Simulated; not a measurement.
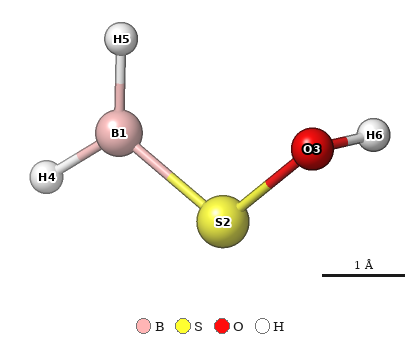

The structure (ball-and-stick view, seen at an oblique angle; atoms are numbered from 1 in the order of the input). Bond lengths as drawn: B–H 1.19 Å, B–S 1.74 Å, H–O 0.96 Å and O–S 1.66 Å.

# Single-point calculation of BH3SO

- system: BH3SO
- method: RKS PBE-D4/def2-TZVPP

The geometry comes from this level: PBE0-D4/def2-TZVP.

**Input file**
```yaml
crystal:
  periodic: [false, false, false]
  atoms:
    - {symbol: B, position_ang: [-0.877526, 0.054519, -0.587422]}
    - {symbol: S, position_ang: [0.369163, -0.945632, 0.091173]}
    - {symbol: O, position_ang: [1.123065, -0.033912, 1.254779]}
    - {symbol: H, position_ang: [-1.536292, -0.514346, -1.405107]}
    - {symbol: H, position_ang: [-1.045555, 1.181746, -0.246820]}
    - {symbol: H, position_ang: [1.967145, 0.257626, 0.893396]}
basis:
  gaussian: {orbitals: def2-TZVPP}
hamiltonian: {xc: pbe, dispersion: d4}
```

Launched with:
```bash
dft run in.yaml --threads 2 --pin off --events-out ev --progress --plain --max-ram 4352MiB
```

**The program's output**
```
Functional definition: PBE
  name "PBE"
  cite "Perdew, Burke & Ernzerhof, Phys. Rev. Lett. 77, 3865 (1996) doi:10.1103/PhysRevLett.77.3865"
  parent pbe
  parameter kappa = 0.804
  parameter beta = 0.06672455060314922
  exchange = pbe_x(kappa = kappa, mu = beta*pi^2/3)
  correlation = pbe_c(beta = beta)
781 factors; their error is unknown
mean field evaluation 1: about -13592.8275 eV, gradient 6.1e1 eV
mean field evaluation 2: about -13570.5349 eV, gradient 1.2e2 eV
mean field evaluation 4: about -13600.1202 eV, gradient 1.5e1 eV
mean field evaluation 8: about -13600.7457 eV, gradient 1.7e-1 eV
mean field evaluation 16: about -13600.7353 eV, gradient 2.8e-4 eV
mean field -13600.73525942 eV, -499.8178018742 hartree, gradient 2.7e-5 eV, S^2 0.000000; 0 other end points of the search recorded, 0 dependent functions left out
reference -13600.73529569 eV, -499.8178032072 hartree; 16, 16 occupied and 130, 130 virtual orbitals, 781 factors
Total energy: -13600.82142432 eV, -499.8209683758 hartree
```

**Results in brief**

| quantity | value |
| --- | --- |
| outcome | converged |
| total energy | −13600.8214 eV |
| mean-field energy | −13600.7353 eV |
| dispersion energy | −0.0861 eV |
| SCF solution under orbital rotations | stable |
| hardware | 2 threads of Arm Neoverse V2, 23 GiB of memory available, shared host |
| wall time | 1.1 s (CPU time 2.1 s) |
| peak memory | 0.13 GiB |
